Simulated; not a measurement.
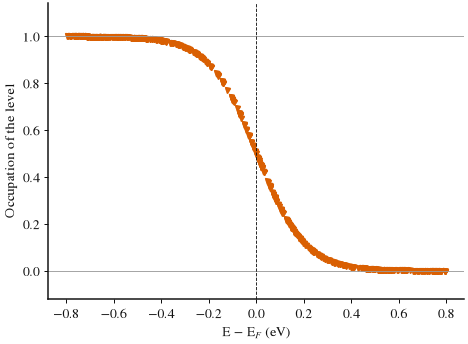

Occupations of the one-electron levels of the k mesh against their energy, from a run on VH, space group Fm-3m (No. 225), 4 atoms in the cell, with the program.

**Name the smearing function and its width.**

Fermi-Dirac smearing with a width of 0.1 eV. The occupations stay between 0 and 1 and have long exponential tails; the slope at the Fermi level is 1/(4 × width).

Run time: the run behind this (4 atoms in its input) took 22 s of wall time on one thread of Arm Neoverse V2. The host was shared, so the time is rough. The program was a development build.
